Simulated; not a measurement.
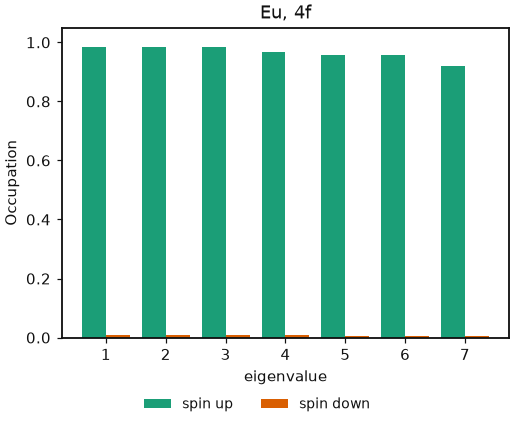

Eigenvalues of the local occupation matrix of the f shell (Löwdin-orthogonalised atomic projectors).

The input:

```
crystal:
  lattice:
    - [-1.96961074, 1.96961074, 10.17103315]
    - [1.96961074, -1.96961074, 10.17103315]
    - [1.96961074, 1.96961074, -10.17103315]
  atoms:
    - { symbol: Eu, position: [0.315704, 0.315704, 0.0], spin: 7.0 }
    - { symbol: Eu, position: [0.684296, 0.684296, 0.0], spin: 7.0 }
    - { symbol: Eu, position: [0.5, 0.5, 0.0], spin: 7.0 }
    - { symbol: O, position: [0.596485, 0.096485, 0.5] }
    - { symbol: O, position: [0.403515, 0.903515, 0.5] }
    - { symbol: O, position: [0.096485, 0.596485, 0.5] }
    - { symbol: O, position: [0.903515, 0.403515, 0.5] }
    - { symbol: O, position: [0.197219, 0.197219, 0.0] }
    - { symbol: O, position: [0.802781, 0.802781, 0.0] }
    - { symbol: O, position: [0.0, 0.0, 0.0] }
    - { symbol: Ti, position: [0.097862, 0.097862, 0.0] }
    - { symbol: Ti, position: [0.902138, 0.902138, 0.0] }
basis:
  ecutwfc: 420
kpoints:
  mp_grid: { grid: [6, 6, 6] }
hamiltonian:
  xc: pbe
scf:
  occupations: { method: gaussian, width: 0.1 }
  lower_state_search: "off"
output:
  forces: true
  stress: true
  eigenvalues: true
  populations: true
  hubbard: { sites: [{ species: Eu, l: f }] }
magnetization:
  spin_polarized: true
```

Launched with:
```bash
dft run input.yaml --threads 8 --pin off --max-ram 14336MiB --backend cpu --events-out ev --progress --plain --runs-dir out
```

Question: What configuration do these occupations show?

Answer: Counting eigenvalues over 0.6 as filled, Eu has 7 filled f states (f⁷), 7 up and 0 down; the eigenvalues sum to 6.8.

The run may have settled in a state above the lowest, so this need not be the ground state. The k mesh is coarse for this system. Spin-orbit coupling is left out, which matters for Eu. Open shells can settle in several states, and this one need not be the lowest.

Run time: the PBE single point behind this (12 atoms in its input) took 32 s on 8 threads of Arm Neoverse V1, with a peak memory of 1.3 GiB. The host was shared, so the time is rough. The program was a development build.
